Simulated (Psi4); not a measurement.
# C3H5Cl (SMILES C/C=C/Cl): SVWN5/cc-pVDZ

Aim: the vertical singlet–triplet gap of C3H5Cl at SVWN5/cc-pVDZ, from 2 runs. 

Program for the calculation: Psi4 1.11.

6 further runs of the same task are left out: 6 that didn't finish.

**Measured values to compare with.**

NIST CCCBDB quotes, for the gas: dipole moment 1.97 D.

The runs below are set against these values where they give the same quantity.

## (1) The system as given

The species is C3H5Cl (9 atoms), meant as a singlet with charge 0. SMILES: `C/C=C/Cl`. The shape is that of a PBE0-D4/def2-TZVP optimisation.

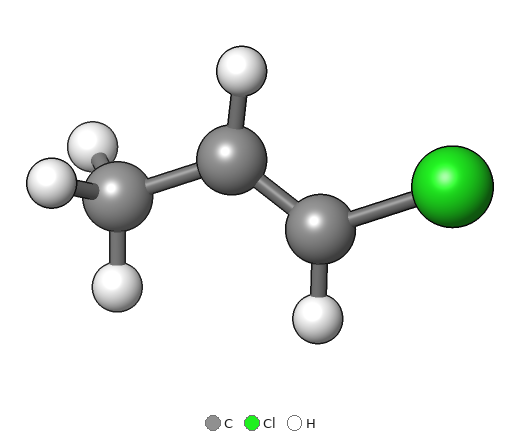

The structure, seen from a chosen angle (carbon grey, chlorine green, hydrogen white).

## (2) A single-point energy at SVWN5/cc-pVDZ

The input, job.dat:

```
memory 1.6 GB

molecule m {
  0 1
  C      0.174030     1.081720    -0.481760
  C      0.079560    -0.394680    -0.311190
  C     -0.271700    -0.974230     0.824660
  Cl    -0.380880    -2.682470     1.023190
  H     -0.499480     1.426620    -1.272190
  H     -0.080490     1.611010     0.438130
  H      1.185800     1.376040    -0.776810
  H      0.312930    -1.019920    -1.168380
  H     -0.519780    -0.424080     1.724330
  symmetry c1
}

set basis cc-pVDZ
set puream true
set e_convergence 1e-09
set d_convergence 1e-08
set scf_type pk
set dft_radial_points 99
set dft_spherical_points 590

e_tot, wfn = energy('scf', dft_functional={"name": "SVWN5", "x_functionals": {"LDA_X": {}}, "c_functionals": {"LDA_C_VWN": {}}}, return_wfn=True)
oeprop(wfn, 'MAYER_INDICES', 'QUADRUPOLE', 'MULLIKEN_CHARGES')
```

Run with:

```console
$ psi4 job.dat job.out -n 1
```

job.out, shortened:

```text
[...]
  Running in c1 symmetry.
[...]
  Nuclear repulsion =  142.331544706865827
[...]
  Multiplicity = 1
[...]
  Nalpha       = 20
  Nbeta        = 20
[...]
    Number of basis functions: 85
[...]
   @RKS iter   1:  -574.37988306054808    2.33949e-01   1.13471e-02 DIIS/ADIIS
[...]
   @RKS iter  12:  -574.91364379900438   -2.16005e-12   6.07246e-09 DIIS
[...]
    Orbital Energies [Eh]
    ---------------------
    Doubly Occupied:
       1A   -100.307518     2A     -9.829354     3A     -9.794500
       4A     -9.787635     5A     -9.136297     6A     -6.996768
       7A     -6.985647     8A     -6.984867     9A     -0.796590
      10A     -0.710144    11A     -0.610065    12A     -0.510641
      13A     -0.429157    14A     -0.407111    15A     -0.379985
      16A     -0.345431    17A     -0.326320    18A     -0.319172
      19A     -0.267337    20A     -0.217712
[...]
  @RKS Final Energy:  -574.91364379900438
   => Energetics <=
    Nuclear Repulsion Energy =            142.3315447068658273
    One-Electron Energy =               -1074.4392559772982167
    Two-Electron Energy =                 400.9362615631252424
    DFT Exchange-Correlation Energy =     -43.7421940916972787
    Empirical Dispersion Energy =           0.0000000000000000
    VV10 Nonlocal Energy =                  0.0000000000000000
    Total Energy =                       -574.9136437990043760
[...]
 Multipole Moments:
 ------------------------------------------------------------------------------------
     Multipole            Electronic (a.u.)      Nuclear  (a.u.)        Total (a.u.)
 ------------------------------------------------------------------------------------
 L = 1.  Multiply by 2.5417464519 to convert [e a0] to [Debye]
 Dipole X            :         -1.2944346            1.3744873            0.0800527
 Dipole Y            :         -9.2324400            9.9170871            0.6846471
 Dipole Z            :          3.4647471           -3.6673207           -0.2025735
 Magnitude           :                                                    0.7184609
 L = 2.  Multiply by 1.3450342976 to convert [e a0^2] to [Debye ang]
 Quadrupole XX       :        -39.3195631           15.0554809          -24.2640822
 Quadrupole XY       :        -49.2838993           49.3745370            0.0906378
[...]
  Mulliken Charges: (a.u.)
   Center  Symbol    Alpha    Beta     Spin     Total
       1     C     3.05588  3.05588  0.00000 -0.11176
       2     C     3.01626  3.01626  0.00000 -0.03252
       3     C     3.06547  3.06547  0.00000 -0.13094
       4    CL     8.52638  8.52638  0.00000 -0.05275
       5     H     0.45754  0.45754  0.00000  0.08492
       6     H     0.47003  0.47003  0.00000  0.05995
       7     H     0.45753  0.45753  0.00000  0.08493
       8     H     0.48462  0.48462  0.00000  0.03076
       9     H     0.46630  0.46630  0.00000  0.06740
   Total alpha = 20.00000, Total beta = 20.00000, Total charge = -0.00000
[...]
```

It took 13 s on 1 thread of Intel Xeon Platinum 8488C (Sapphire Rapids), shared host; peak memory 0.71 GiB.

## (3) The triplet: energy and forces at USVWN5/cc-pVDZ

The input, job.inp:

```
memory 1600 mb

molecule {
  0 3
  C
  C 1 1.48922
  C 2 1.322655 1 123.34001
  Cl 3 1.7232 2 123.37609 1 -179.98205
  H 1 1.094235 2 110.86547 3 -120.75812
  H 1 1.091387 5 108.20675 2 -122.79293
  H 1 1.094238 6 108.2074 5 115.40913
  H 2 1.086352 3 118.84723 4 0.00673
  H 3 1.083335 2 123.468 8 179.99872
  units angstrom
  symmetry c1
  no_reorient
  no_com
}

set basis cc-pVDZ
set reference uks
set puream true
set e_convergence 1e-09
set d_convergence 1e-08
set scf_type pk
set dft_radial_points 99
set dft_spherical_points 590
set maxiter 100

energy_value, wavefunction = gradient('scf', dft_functional={"name": "SVWN5", "x_functionals": {"LDA_X": {}}, "c_functionals": {"LDA_C_VWN": {}}}, return_wfn=True)
oeprop(wavefunction, 'DIPOLE', 'MULLIKEN_CHARGES', 'QUADRUPOLE', title='SCF')
print_variables()
```

Run with:

```console
$ psi4 job.inp job.out -n 1
```

job.out, shortened:

```text
[...]
  Running in c1 symmetry.
[...]
  Nuclear repulsion =  142.331554977188631
[...]
  Multiplicity = 3
[...]
  Nalpha       = 21
  Nbeta        = 19
[...]
    Number of basis functions: 85
[...]
   @UKS iter   1:  -573.72545637300198    8.88376e-01   1.45613e-02 ADIIS/DIIS
[...]
   @UKS iter  14:  -574.74864578180882   -2.61480e-12   5.59979e-09 DIIS
[...]
   @S^2 Observed:                2.003445933E+00
[...]
  @UKS Final Energy:  -574.74864578180882
   => Energetics <=
    Nuclear Repulsion Energy =            142.3315549771886310
    One-Electron Energy =               -1074.0350712520464640
    Two-Electron Energy =                 400.7204613127485686
    DFT Exchange-Correlation Energy =     -43.7655908196995966
    Empirical Dispersion Energy =           0.0000000000000000
    VV10 Nonlocal Energy =                  0.0000000000000000
    Total Energy =                       -574.7486457818088184
[...]
  -Total Gradient:
     Atom            X                  Y                   Z
    ------   -----------------  -----------------  -----------------
       1        0.000010359463     0.006392798130    -0.034208700253
       2        0.000003862746    -0.151318915921     0.103291433142
       3       -0.000011904805     0.153789674802    -0.104567781393
       4        0.000007421397    -0.005223469785     0.014378262856
       5       -0.011778891881    -0.008323699356     0.008712932973
       6       -0.000000357913     0.011908848821     0.005284310131
       7        0.011778459561    -0.008323548875     0.008716305920
       8       -0.000005440677    -0.011595944764    -0.003465458702
       9       -0.000003536471     0.012694178487     0.001864136036
[...]
  Mulliken Charges: (a.u.)
   Center  Symbol    Alpha    Beta     Spin     Total
       1     C     3.03913  3.07092 -0.03178 -0.11005
       2     C     3.50988  2.56626  0.94362 -0.07614
       3     C     3.50541  2.65434  0.85107 -0.15974
       4    CL     8.59019  8.38658  0.20361  0.02322
       5     H     0.48006  0.42905  0.05100  0.09089
       6     H     0.46980  0.47175 -0.00196  0.05845
       7     H     0.48007  0.42906  0.05101  0.09087
       8     H     0.47200  0.50696 -0.03495  0.02104
       9     H     0.45346  0.48508 -0.03162  0.06145
   Total alpha = 21.00000, Total beta = 19.00000, Total charge = -0.00000
[...]
```

It took 31 s on 1 thread of Intel Xeon Platinum 8488C (Sapphire Rapids), shared host; peak memory 0.71 GiB.

## (4) Outcome

At SVWN5/cc-pVDZ:

```
                                        quantity          value
                           singlet: total energy  -574.91364 Eh
                          singlet: dipole moment         1.83 D
                            singlet: HOMO energy       -5.92 eV
                            singlet: LUMO energy       -0.85 eV
                          singlet: HOMO–LUMO gap        5.07 eV
                           triplet: total energy  -574.74865 Eh
                          triplet: dipole moment         1.13 D
     triplet: HOMO energy (highest over α and β)       -1.46 eV
                                   triplet: ⟨S²⟩          2.003
               triplet: largest force on an atom     9.563 eV/Å
vertical energy of the triplet above the singlet       4.490 eV
```

What this shows: At this shape the triplet lies 4.49 eV (433 kJ/mol) above the singlet. At SVWN5/cc-pVDZ: Experiment gives 1.97 D for the dipole moment (NIST CCCBDB), so the computed value is 0.14 D (7 %) too low.
